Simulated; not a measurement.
ScAg: single-point calculation

- system: ScAg (Pm-3m, 2 atoms in the cell)
- method: DFT PBE, scalar-relativistic, plane waves, PAW, no spin polarisation

The structure derives from an entry of the Crystallography Open Database.

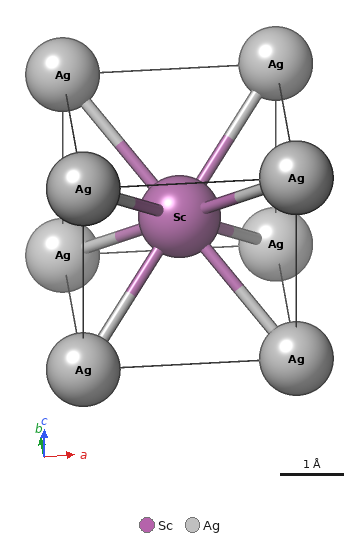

The structure (ball-and-stick view of the cell of the calculation, seen at an oblique angle).

### Input file
```yaml
crystal:
  lattice:
    - [3.412, 0.0, 0.0]
    - [0.0, 3.412, 0.0]
    - [0.0, 0.0, 3.412]
  atoms:
    - { symbol: Sc, position: [0.5, 0.5, 0.5] }
    - { symbol: Ag, position: [0.0, 0.0, 0.0] }
basis:
  ecutwfc: 420
kpoints:
  mp_grid: { grid: [6, 6, 6] }
hamiltonian:
  xc: pbe
scf:
  occupations: { method: gaussian, width: 0.1 }
output:
  forces: true
  stress: true
  eigenvalues: true
```

Run on 1 thread of an x86-64 CPU, shared host.

Command:
```bash
dft run input.yaml --threads 1 --pin off --max-ram 2560MiB --backend cpu --events-out ev --progress --plain --runs-dir out
```

### What the program printed
```
Engine: dft, x86_64-unknown-linux-gnu
Pseudopotentials: kind: paw
Pseudopotential: Sc, paw, valence charge 11, recommended cutoff 420 eV (normal), Sc.paw
Pseudopotential: Ag, paw, valence charge 19, recommended cutoff 420 eV (normal), Ag.paw
Functional definition: PBE
  parameter kappa = 0.804
  parameter beta = 0.06672455060314922
  exchange = pbe_x(kappa = kappa, mu = beta*pi^2/3)
  correlation = pbe_c(beta = beta)
Crystal: 2 atoms, lattice volume = 39.722 Å³
Basis set: ecut = 420 eV, 751 PW (Γ), exchange–correlation on 48×48×48 points (8 copies of the dense FFT grid, shifted against one another)
Bands: 19, of which v1, the nominal top of the filled ones, is band 15 counted from 1 (14 counted from 0)
Symmetry: 48 space group operations
Space group: Pm-3m (ITA 221), of the structure as read, at distance tolerance 3.4e-5 Å
k-points: 20 of 216
Non-local potential: Sc, projectors of the file, l = 0: 3, l = 1: 2, l = 2: 3, l = 3: 1
Non-local potential: Ag, projectors of the file, l = 0: 3, l = 1: 2, l = 2: 2, l = 3: 1
PAW form: soft (Blöchl's): semilocal exchange-correlation on the pseudo side does not see the compensation charge
PAW one-centre angular grid: Sc, 590 points (default); XC on 64 Gauss nodes
PAW one-centre angular grid: Ag, 590 points (default); XC on 64 Gauss nodes
Initial density: superposition of atomic densities (neutral atoms: chi_scale 0, normalization atom), corrected by the library's trained network
Initial wavefunctions: pseudopotential atomic-orbital guess
Functional: x = pbe(κ = 0.804, μ = 0.2195149727645171), c = pbe(β = 0.06672455060314922)
SCF iter   1: F=—  HF=-9726.919979 eV  |F-HF|=—  |Δ(HF+E_count)|=         —  Δρ=1.98e-3  dr2=2.88e-3  ethr=1.77e-3  ⟨swp⟩=4.2  Hψ=1420  notcnv=0
preconditioner: auto → none  [metal: Δε(μ)=0.048 eV  Ē_g=5.836 eV  σ=0.100 eV  W_gap=0.26  n_scr=6 (ndim 8)  ℏωp=22.0 eV  f_vac=0.000  D(μ)=1.71/eV (n_scr^D=18)  sad-step TF]
SCF iter   2: F=—  HF=-9726.919985 eV  |F-HF|=—  |Δ(HF+E_count)|=   6.55e-6  Δρ=1.42e-3  dr2=1.63e-3  ethr=9.60e-6  ⟨swp⟩=1.3  Hψ=547  notcnv=0
SCF iter   3: F=—  HF=-9726.919641 eV  |F-HF|=—  |Δ(HF+E_count)|=   3.44e-4  Δρ=5.18e-4  dr2=9.30e-5  ethr=5.42e-6  ⟨swp⟩=2.1  Hψ=486  notcnv=0
SCF iter   4: F=—  HF=-9726.919577 eV  |F-HF|=—  |Δ(HF+E_count)|=   6.49e-5  Δρ=8.32e-5  dr2=7.31e-7  ethr=3.10e-7  ⟨swp⟩=2.4  Hψ=589  notcnv=0
iter 5 did not close the SCF: its close was put off for the readings that it lacked (scf_convergence_deferred on its scf_iter line)
SCF iter   5: F=-9726.919578 eV  HF=-9726.919578 eV  |F-HF|=3.68e-8  |Δ(HF+E_count)|=   1.55e-6  Δρ=1.40e-5  dr2=3.12e-8  ethr=2.44e-9  ⟨swp⟩=2.4  Hψ=598  notcnv=0
SCF iter   6: F=-9726.919578 eV  HF=-9726.919578 eV  |F-HF|=1.29e-10  |Δ(HF+E_count)|=   4.75e-8  Δρ=1.29e-6  dr2=4.22e-10  ethr=1.04e-10  ⟨swp⟩=2.3  Hψ=1195  notcnv=0
SCF 1 converged in 6 iterations: F = -9726.919578 eV  dr2 = 4.22e-10
  greatest PAW one-centre occupation: 1.001 electrons in one spin orbital (limit 2), on the Ag atom at site 1 (counted from 0), in its partial waves of l = 0
```

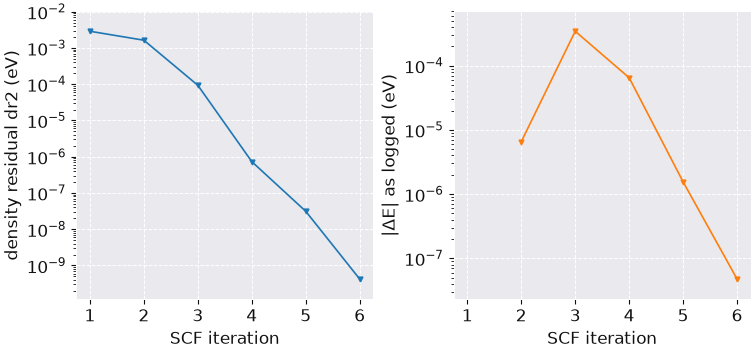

Convergence of the self-consistent field: density residual dr2 and size of the energy change against the SCF iteration. The residual falls at every step.

```
SCF converged after 6 iterations
Free energy (F): -9726.919578 eV
Harris-Foulkes:  -9726.919578 eV  (|F-HF|=1.29e-10)
Internal energy: -9726.911178 eV  (E = F + TS)
E sigma→0 (E₀):  -9726.915378 eV
Entropy (-TS):   -0.008400 eV (-4.200 meV/atom)
Fermi energy:    13.684477 eV
--- Per-component energies (eV) ---
  E_band       = -441.628125
  E_kinetic    = 787.866502
  E_local      = -3371.985641  (includes V_loc(G=0)·N_el)
  E_nonlocal   = 159.510792
  E_hartree    = 1436.344258
  E_xc         = -290.457424
  E_vxc        = -365.734147  (∫ρ·V_xc dr)
  E_paw        = -4855.059328  (= ΣΔE_a)
  E_vpaw       = -523.973970  (= ΣTr[D̂ρ^β])
  E_aug_tail   = 0.000327  (compensation charges beyond the density's cutoff)
  E_ewald      = -3593.130666
  E_smearing   = -0.008400  (= −TS)
  E_closure    = 0.000000  (closes the sum)
  Σ components = -9726.919578   (vs F -9726.919578, Δ=0.00e0)
--- Forces (eV/Å), atoms counted from 1 ---
  atom   1  Sc     0.00000000    -0.00000000     0.00000000
  atom   2  Ag    -0.00000000     0.00000000    -0.00000000
  max |Σ_I F_I| component: 8.53e-29 eV/Å
--- Stress (GPa, compression-positive) ---
        2.185517       0.000000       0.000000
        0.000000       2.185517      -0.000000
        0.000000      -0.000000       2.185517
  P = ⅓ Tr σ = 2.1855 GPa (21.855 kbar)
--- Band table (eV; the first three rows and the last of 20) ---
  k-point 0: bands = ["-78.9008", "-42.3434", "-42.3434", "-42.3434", "-36.3495", "-14.8965", "-14.8965", "-14.8965", "6.8578", "7.9928", "7.9928", "9.0095", "9.0095", "9.0095", "14.2551", "14.2551", "16.3822", "16.3822", "16.3822"]
  k-point 1: bands = ["-78.9007", "-42.3462", "-42.3432", "-42.3432", "-36.3463", "-14.9334", "-14.8941", "-14.8941", "7.2679", "8.0696", "8.1752", "8.9532", "8.9532", "9.0387", "14.1455", "14.1813", "15.8400", "15.8400", "16.3236"]
  k-point 2: bands = ["-78.9005", "-42.3517", "-42.3428", "-42.3428", "-36.3399", "-15.0062", "-14.8892", "-14.8892", "8.0668", "8.2328", "8.8438", "8.8438", "8.9561", "9.0984", "13.1018", "13.9136", "15.1042", "15.1042", "16.2052"]
  k-point 19: bands = ["-78.8996", "-42.3521", "-42.3521", "-42.3521", "-36.3154", "-15.0083", "-15.0083", "-15.0083", "8.2980", "8.2980", "8.2980", "9.5578", "9.5578", "12.4761", "12.4761", "12.4761", "16.9139", "16.9139", "17.3915"]
```

### Key numbers

```csv
quantity,value
outcome,converged
space group (tolerance 0.01 Å),Pm-3m (221)
electrons treated,30
free energy,−9726.9196 eV
Fermi energy,13.684 eV
gap on the k-point mesh,none (metallic)
pressure,2.19 GPa
largest force (length of the vector),under 0.001 eV/Å
wall time,3.7 s
peak memory,0.32 GiB
```
